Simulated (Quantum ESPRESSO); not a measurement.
# How the atoms sit in Zr₃Si₂

Zr₃Si₂, tetragonal, space group P4/mbm (No. 127); a = 7.012 Å and c = 3.623 Å. The picture shows the structure after relaxing cell and atoms with LDA in Quantum ESPRESSO.

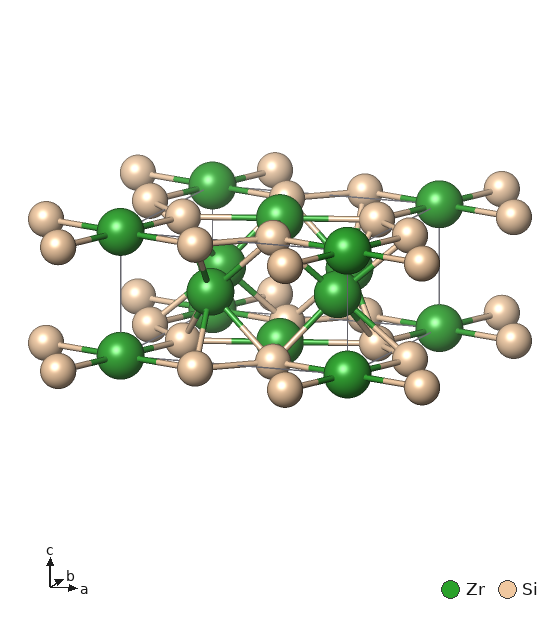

The frame is the conventional cell. Atoms beyond the cell are drawn where they complete the neighbours of those inside.

Of the 6 Zr atoms in the cell, 4 have six Si neighbours, 2.71–2.79 Å away. The other 2 have four Si neighbours, 2.78 Å away, in a flat square. Each Si is bound to one Si and eight Zr. The bonds link all atoms into one three-dimensional net.

With 2 formula units in a cell of 178.1 Å³ the density is 6.15 g/cm³. The run says nothing on whether this crystal structure is the stable one.

Measured cost: 15 min on 4 MPI ranks of Arm Neoverse V2, shared host (Quantum ESPRESSO's pw.x, cell relaxation, LDA, Zr3Si2, 10 atoms, k-mesh 4×4×8, cutoff 952.4 eV).

[This study's Quantum ESPRESSO runs used version 7.5.]
